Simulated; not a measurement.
# Se_F-Sr_Li in LiF (Fm-3m): charge-transition levels and formation energies

Charge states of Se_F-Sr_Li in LiF (Fm-3m), set against the band edges. Model: a cell of 54 host atoms with 1 F and 1 Li taken out and 1 Se and 1 Sr put in.

Calculated with an electronic-structure code; place-levels on PBEsol runs: charge-transition levels and formation energies with image-charge correction and potential alignment at the atomic sites; PAW set soft_1.

## 1. Set-up

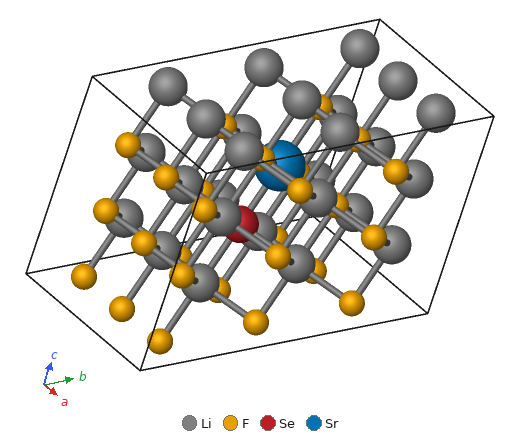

The starting structure, seen slightly off an axis (lithium grey, fluorine orange, selenium red, strontium blue).

The cell holds 54 atoms: 26 Li, 26 F, 1 Se and 1 Sr. Its edges and angles: a = 8.499 Å, b = 8.499 Å, c = 8.499 Å, α = 60.0°, β = 60.0°, γ = 60.0°. It derives from LiF (space group Fm-3m). Nearest the centre at fractional (0.417, 0.583, 0.583): Se28 at 1.00 Å, Sr35 at 1.00 Å, Li33 at 2.24 Å, Li29 at 2.24 Å, F16 at 2.24 Å, F12 at 2.24 Å, Li51 at 2.24 Å, Li47 at 2.24 Å.

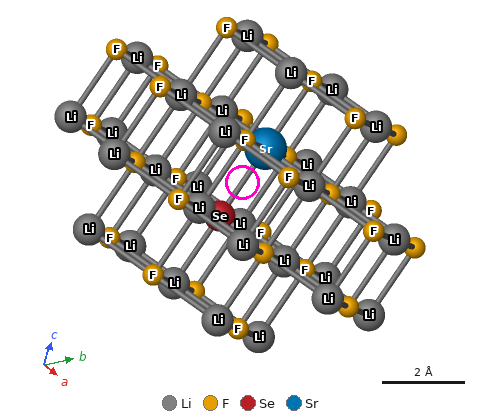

The atoms within 5 Å of the centre. A ring marks the centre wherever it is empty.

As a file:

```xyz
54
Lattice="0.0000 6.0099 6.0099 6.0099 0.0000 6.0099 6.0099 6.0099 0.0000" Properties=species:S:1:pos:R:3 pbc="T T T"
Li    0.0000    0.0000    0.0000
F     2.0033    2.0033    2.0033
Li    2.0033    2.0033    0.0000
F     4.0066    4.0066    2.0033
Li    4.0066    4.0066    0.0000
F     6.0099    6.0099    2.0033
Li    2.0033    0.0000    2.0033
F     4.0066    2.0033    4.0066
Li    4.0066    2.0033    2.0033
F     6.0099    4.0066    4.0066
Li    6.0099    4.0066    2.0033
F     8.0132    6.0099    4.0066
Li    4.0066    0.0000    4.0066
F     6.0099    2.0033    6.0099
Li    6.0099    2.0033    4.0066
F     8.0132    4.0066    6.0099
Li    8.0132    4.0066    4.0066
F    10.0165    6.0099    6.0099
Li    0.0000    2.0033    2.0033
F     2.0033    4.0066    4.0066
Li    2.0033    4.0066    2.0033
F     4.0066    6.0099    4.0066
Li    4.0066    6.0099    2.0033
F     6.0099    8.0132    4.0066
Li    2.0033    2.0033    4.0066
F     4.0066    4.0066    6.0099
Li    4.0066    4.0066    4.0066
Se    6.0099    6.0099    6.0099
Li    6.0099    6.0099    4.0066
F     8.0132    8.0132    6.0099
Li    4.0066    2.0033    6.0099
F     6.0099    4.0066    8.0132
Li    6.0099    4.0066    6.0099
F     8.0132    6.0099    8.0132
Sr    8.0132    6.0099    6.0099
F    10.0165    8.0132    8.0132
Li    0.0000    4.0066    4.0066
F     2.0033    6.0099    6.0099
Li    2.0033    6.0099    4.0066
F     4.0066    8.0132    6.0099
Li    4.0066    8.0132    4.0066
F     6.0099   10.0165    6.0099
Li    2.0033    4.0066    6.0099
F     4.0066    6.0099    8.0132
Li    4.0066    6.0099    6.0099
F     6.0099    8.0132    8.0132
Li    6.0099    8.0132    6.0099
F     8.0132   10.0165    8.0132
Li    4.0066    4.0066    8.0132
F     6.0099    6.0099   10.0165
Li    6.0099    6.0099    8.0132
F     8.0132    8.0132   10.0165
Li    8.0132    8.0132    8.0132
F    10.0165   10.0165   10.0165
```

Known beforehand: the electronic dielectric constant, 2.09, and the static one, 9.46, from a response run on this crystal (DFPT, PBEsol) at that run's own cell.

The cell's shortest repeat is 8.5 Å.

## 2. What was run first

Levels follow from differences of total energies between charge states, each relaxed by itself.

Random displacements of about 0.05 Å break the site symmetry at the start, so that the relaxation can reach a distorted minimum if there is one. Forces are taken at one point at (¼, ¼, ¼). The cell holds 1 electron more than the neutral one, with a uniform background that keeps it neutral on the whole. The electron count is odd, so at least one spin is unpaired; this run locks the moment at 1 μB.

The sampling was tested on the host first: at the k-points planned (1x1x1 shifted 0.25 0.25 0.25) its energy lies 0.006 eV an atom from the dense-mesh value, under the bound of 0.02 eV set for this test; that bounds the host's error, not the defect's.

One state's input; the others differ in charge, spin, start and seed, and in occupations where the table says so.

qm1_M1.relax/input.yaml

```yaml
crystal:
  lattice:
    - [0.0, 2.00329385, 2.00329385]
    - [2.00329385, 0.0, 2.00329385]
    - [2.00329385, 2.00329385, 0.0]
  atoms:
    - { symbol: Li, position: [0.0, 0.0, 0.0] }
    - { symbol: F, position: [0.5, 0.5, 0.5] }
  supercell: [3, 3, 3]
  defects:
    - { substitution: { at: 27, symbol: Se } }
    - { substitution: { at: 34, symbol: Sr } }
total_charge: -1
basis:
  ecutwfc: 420
  xc_grid: 2
hamiltonian:
  xc: pbesol
  pseudopotentials: { kind: paw, paw: { folder: soft_1 }, xc_functional: pbe }
kpoints:
  mp_grid: { grid: [1, 1, 1], shift: [0.25, 0.25, 0.25] }
magnetization:
  spin_polarized: true
  initial_magnetization: 1
  spin_locking: { lock_magnetization: hard }
scf:
  occupations: { method: fixed }
  max_iter: 100
output:
  forces: true
  charged_corrections:
    epsilon: 2.09
    static_epsilon: 9.46
    defect_position: [0.416667, 0.583333, 0.583333]
relax:
  f_tol: 0.02
  max_steps: 80
  random_displacement: { amplitude: 0.05, seed: 5767 }
checkpoint:
  write: "../qm1_M1.relax.run"
  compress: false
  write_wavefunctions: true
  write_every: 100000
```

Launch:

```console
dft run input.yaml --threads 4 --pin off --max-ram 7536MiB --backend cpu --events-out ev --progress --plain --runs-dir out
```

Defect states can disperse in a cell of this size, so the energy is taken again at a 2×2×2 shifted mesh, on the relaxed structure.

The run of this state that the levels use, under PBEsol:

qm1_M1.point/input.yaml

```yaml
crystal:
  checkpoint: "../qm1_M1.relax.run"
  host: checkpoint
total_charge: -1
basis:
  ecutwfc: 420
  xc_grid: 2
hamiltonian:
  xc: pbesol
  pseudopotentials: { kind: paw, paw: { folder: soft_1 }, xc_functional: pbe }
kpoints:
  mp_grid: { grid: [2, 2, 2], shift: [0.5, 0.5, 0.5] }
magnetization:
  spin_polarized: true
  initial_magnetization: 1
  spin_locking: { lock_magnetization: hard }
scf:
  occupations: { method: fermi_dirac, width: 0.01 }
  max_iter: 100
output:
  forces: true
  eigenvalues: true
  charged_corrections:
    epsilon: 2.09
    static_epsilon: 9.46
    defect_position: [0.416667, 0.583333, 0.583333]
  eigenstates: { localisation: true }
  populations: true
  efg: {}
  band_densities: [{ bands: [v1, v1] }, { bands: [c1, c1] }]
  write_density: true
  write_potential: true
  volumetric_format: npy
checkpoint:
  read: "../qm1_M1.relax.run"
  write: "../qm1_M1.point.run"
  compress: false
  write_wavefunctions: false
  write_every: 100000
```

Relaxations under PBEsol at one point at (¼, ¼, ¼); times on 4 threads of Arm Neoverse V1, shared host:

```
charge  moment (μB)  occupations    outcome  steps  largest displacement against the far atoms (Å)     time
    −1            1        fixed  converged     19                                            1.01  2.5 min
     0            0        fixed  converged     12                                            0.69     44 s
    +1            1        fixed  converged     15                                            0.75    2 min
```

Single points under PBEsol at a 2×2×2 shifted mesh; times on 4 threads of Arm Neoverse V1, shared host:

```
charge  moment (μB)  occupations    outcome  time
    −1            1  fermi-dirac  converged  59 s
     0            0  fermi-dirac  converged  26 s
    +1            1  fermi-dirac  converged  59 s
```

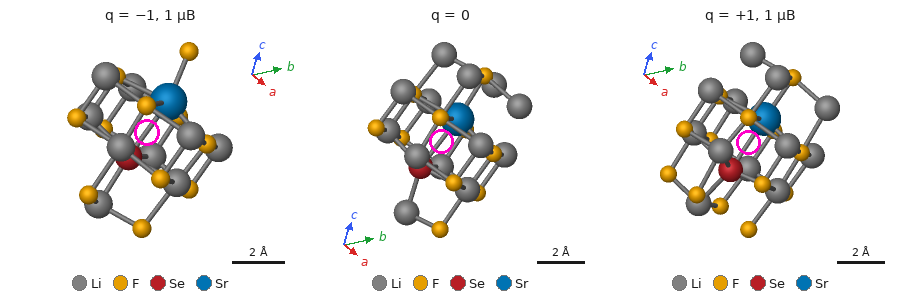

The structures near the centre after relaxation with PBEsol, by charge. A ring marks the centre wherever it is empty.

Distances (Å) from the ideal centre to the nearest atoms after relaxation with PBEsol:

```
charge  moment (μB)       1.       2.       3.       4.       5.       6.
    −1            1  Se 1.19  Sr 1.46  Li 2.31  Li 2.32  Li 2.37  Li 2.37
     0            0  Sr 1.19  Se 1.39  Li 2.39   F 2.40   F 2.40  Li 2.40
    +1            1  Sr 1.20  Se 1.42   F 2.40   F 2.40   F 2.41   F 2.43
```

## 3. Placing the levels, PBEsol

A charged cell interacts with its images and the background, and its potential has another zero than the host's. place-levels removes the first by a point-charge model, screened by the static dielectric constant since the ions have relaxed around the charge, and the second by comparing potentials at atoms far from the defect.

The host is a run of the defect-free crystal in the same cutoffs, grids and k-points, so that basis and sampling errors cancel in part in the differences. The host is run in a cell of 2 atoms on a matching mesh. Its band edges are searched through the zone by a band path, so the gap is smaller than, or equal to, that on the mesh. Chemical potentials are energies per atom of F (F2 molecule), Se (trigonal (grey) selenium), Li (bcc) and Sr (fcc), run with the same functional and cutoff.

levels.point.yaml

```yaml
host:
  run: host.point.run
states: [qm1_M1.point.run, q0.point.run, qp1_M1.point.run]
geometry_from:
  qm1_M1.point.run: qm1_M1.relax.run
  q0.point.run: q0.relax.run
  qp1_M1.point.run: qp1_M1.relax.run
chemical_potentials:
  F:
    energy: -797.650638
    dataset: "<sha256 of the dataset>"
  Se:
    energy: -5424.216155
    dataset: "<sha256 of the dataset>"
  Li:
    energy: -202.997011
    dataset: <sha256 of the dataset>
  Sr:
    energy: -3492.234176
    dataset: "<sha256 of the dataset>"
epsilon: 2.09
static_epsilon: 9.46
vertical:
  - { from: qm1_M1.point.run, to: qm1_M1.point_neutral.run }
  - { from: qp1_M1.point.run, to: qp1_M1.point_neutral.run }
```

Launch:

```console
dft place-levels levels.point.yaml -- --threads 4 --pin off --max-ram 7536MiB
```

Numbers of over 12 decimals in the logs are rounded to 6 here.

What it wrote:

```text
[... repeated set-up lines and file paths are left out, and long positions are rounded to six places ...]
(+1/0) 3.453 eV above the valence edge, 5.605 eV under the conduction edge
(0/-1) 9.135 eV above the valence edge, in the conduction band
formation energy of charge +1: +6.370 eV with the Fermi level at the valence edge
formation energy of charge 0: +9.822 eV with the Fermi level at the valence edge
formation energy of charge -1: +18.957 eV with the Fermi level at the valence edge
vertical -1 to 0: no energy, since no alignment is typed
  the change from vertical[0].from (qm1_M1.point.run) to vertical[0].to (qm1_M1.point_neutral.run): by its potential at epsilon 2.09 it stands at 0.296 0.817 0.815, with an rms radius of about 1.6 Å (0.9 1.0 1.0 Å across the planes of the cell's vectors); [...]
vertical +1 to 0: no energy, since no alignment is typed
  the change from vertical[1].from (qp1_M1.point.run) to vertical[1].to (qp1_M1.point_neutral.run): by its potential at epsilon 2.09 it stands at 0.542 0.477 0.489, with an rms radius of about 1.9 Å (1.4 1.1 0.7 Å across the planes of the cell's vectors); [...]
  edges by pbesol, gap 9.057 eV; the host is sampled to repeats of 17.00 Å
  the defect's cells are sampled to repeats of 17.00 Å, like sampling
  charge +1: -35087.5837 eV with its correction of +1.398 eV, at epsilon 9.46, aligned at sites: +1.1075 eV, mean over 10 atomic sites at or beyond 4.25 Å from the defect at [0.4167, 0.5833, 0.5833], with +0.000000 for the charge's moments and without [...]
  charge 0: +0.000 eV for its dipole among its images, +3.389 omitted
  charge -1: -35073.0028 eV with its correction of -0.795 eV, at epsilon 9.46, aligned at sites: +1.0853 eV, mean over 10 atomic sites at or beyond 4.25 Å from the defect at [0.4167, 0.5833, 0.5833], with +0.000000 for the charge's moments and without [...]
  of states[2] (qp1_M1.point.run): it parts from the run at its places by a charge that spreads by about 1.4 Å along one vector (1.2 Å or more is wide), by its potential at epsilon 2.09, taken for that of held ions (one typed too small widens it), where the [...]
  of states[1] (q0.point.run): its alignment with the host at atomic sites is doubtful: the cell is too small to show whether the defect's potential has decayed: take a larger one; [...]
  of states[0] (qm1_M1.point.run): its alignment with the host at atomic sites is doubtful: the cell is too small to show whether the defect's potential has decayed: take a larger one; [...]
  of vertical[1].from (qp1_M1.point.run): it parts from the run at its places by a charge that spreads by about 1.4 Å along one vector (1.2 Å or more is wide), by its potential at epsilon 2.09, taken for that of held ions (one typed too small widens it), [...]
```

Run time: 0.32 s. Hardware: 4 threads of Arm Neoverse V1, shared host.

Levels between the charges placed, in eV above the valence top:

```
        gap (eV)  (+1/0)  (0/−1)
PBEsol      9.06    3.45    9.13
```

Corrections by state:

```
charge  moment (μB)  image terms and alignment (eV)  band filling (eV)  ε used  over the lowest of its charge, as the program ranks them, band filling apart (eV)
    +1          1.0                           1.398                  -    9.46                                                                              0.000
     0          0.0                           0.000                  -       -                                                                              0.000
    −1          1.0                          -0.795                  -    9.46                                                                              0.000
```

The charged structures listed were also run neutral, and place-levels reads from each pair, by the potential or the spins, how wide the charge is by which they differ; that can be the carrier of either run.

```
charge  rms radius (Å)  spread where it is widest against the cell (Å)  wide from (Å)  reading
    +1             1.9                                            1.37           1.20     wide
    −1             1.6                                            0.97           1.20   narrow
```

The neutral runs of these pairs need not share the spin of the lowest neutral state, and very wide values only mean spread over the cell.

From the program's caveats on the states, each cut to its opening words:

- charge +1 (1 μB): it parts from the run at its places by a charge that spreads by about 1.4 Å along one vector (1.2 Å or more is wide), by its potential at epsilon 2.09, taken [...]
- charge +1 (1 μB), 0, −1 (1 μB): its alignment with the host at atomic sites is doubtful: the cell is too small to show whether the defect's potential has decayed: take a larger one
- charge +1 (1 μB): the far atoms show a dipole or second moment of the defect's charge, for which the correction takes or leaves out 4.115 eV: further moments aren't read, and [...]
- charge 0: the far atoms show a dipole or second moment of the defect's charge, for which the correction takes or leaves out 3.389 eV: further moments aren't read, and [...]
- charge −1 (1 μB): the far atoms show a dipole or second moment of the defect's charge, for which the correction takes or leaves out 2.891 eV: further moments aren't read, and [...]

Chemical potentials of the elements' reference phases, run alike. Formation energies (elemental references), with the Fermi level at the valence top and at the conduction bottom (gap 9.06 eV):

```
charge  at valence top (eV)  at conduction bottom (eV)  correction included (eV)
    +1                 6.37                      15.43                      1.40
     0                 9.82                       9.82                      0.00
    −1                18.96                       9.90                     -0.79
```

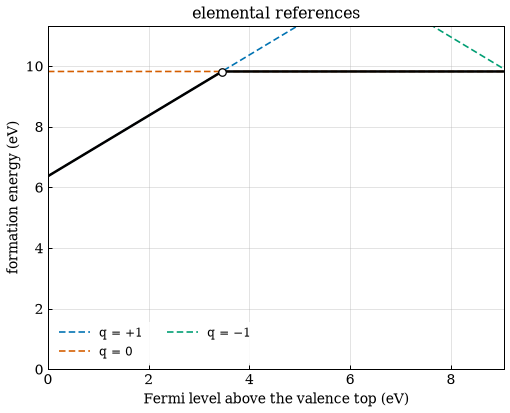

Formation energy against Fermi level; the thick line follows the lowest charge state and circles mark the transition levels.

## 4. The same at the relaxations' own k-points

The relaxations' own energies give the levels at their sampling, for comparison.

levels.relax_mesh.yaml

```yaml
host:
  run: host.relax.run
states: [qm1_M1.relax.run, q0.relax.run, qp1_M1.relax.run]
chemical_potentials:
  F:
    energy: -797.650638
    dataset: "<sha256 of the dataset>"
  Se:
    energy: -5424.216155
    dataset: "<sha256 of the dataset>"
  Li:
    energy: -202.997011
    dataset: <sha256 of the dataset>
  Sr:
    energy: -3492.234176
    dataset: "<sha256 of the dataset>"
```

Launch:

```console
dft place-levels levels.relax_mesh.yaml -- --threads 4 --pin off --max-ram 7536MiB
```

What it wrote:

```text
(+1/0) 3.492 eV above the valence edge, 5.556 eV under the conduction edge
(0/-1) 9.050 eV above the valence edge, in the conduction band
formation energy of charge +1: +6.385 eV with the Fermi level at the valence edge
formation energy of charge 0: +9.877 eV with the Fermi level at the valence edge
formation energy of charge -1: +18.927 eV with the Fermi level at the valence edge
  edges by pbesol, gap 9.049 eV; the host is sampled to repeats of 8.50 Å
[... the lines on each state left out ...]
```

The job ended after 0.11 s (4 threads).

Levels between neighbouring charges, in eV above the valence top:

```
                        gap (eV)  (+1/0)  (0/−1)
one point at (¼, ¼, ¼)      9.05    3.49    9.05
  a 2×2×2 shifted mesh      9.06    3.45    9.13
```

Going from one point at (¼, ¼, ¼) to a 2×2×2 shifted mesh moves the levels that carry no band-filling term by up to 0.09 eV and formation energies against the elements by up to 0.05 eV.

## 5. What came out

- gap of the host: 9.06 eV (PBEsol)
- level (plus 1/0): 3.45 eV above the valence top
- level (0/minus 1): 9.13 eV above the valence top, past the conduction bottom
- lowest of the charges placed, just above the valence top (0.02 eV): +1
- lowest of the charges placed, just below the conduction bottom (0.02 eV): 0
- lowest formation energy at mid-gap of the charges run, elemental references: 9.82 eV

In words: Of the charges placed (−1, 0 and +1), the lowest changes at 3.45 eV (+1/0) above the valence top, in a gap of 9.06 eV. (0/−1) lies 0.08 eV from a band edge, less than the doubt on such levels. Charges above +1 were not placed, so these runs say nothing of levels that involve them. States placed: +1 at 1 μB; 0 at 0 μB; −1 at 1 μB. Other spin states or structures, where not listed, weren't placed. Se and Sr is taken at its element; compounds, which aren't counted here, bound the chemical potentials and would shift these formation energies. Going from one point at (¼, ¼, ¼) to a 2×2×2 shifted mesh moves the levels that carry no band-filling term by up to 0.09 eV and formation energies against the elements by up to 0.05 eV. The program doubts the alignment of potentials for at least one state, a sign that the cell is small. Keep in mind: the images are only 8.5 Å apart; PBEsol makes the gap too small and tends to spread out bound carriers; where a gas molecule sets a chemical potential or the host's formation energy, its binding is uncorrected.

[Logs are printed without paths, hosts, clocks, repeated set-up lines and the standing remarks that a program may print on its own settings, such as how far it seeks lower states.]

[Hosts, paths, dates, database ids (printed as entryN), source tags and the programs' standing remarks are cut or masked in the printed files.]

[Where a table of states has a column of steps, it counts the stored structures, which are thinned; the runs took as many ionic steps or more.]

[A defect's name tells the site on which it was built; relaxed atoms can leave that site.]

[For some hosts the program warned that the k-mesh of the response run may be too coarse for force constants and the static dielectric constant; such warnings are not shown here.]
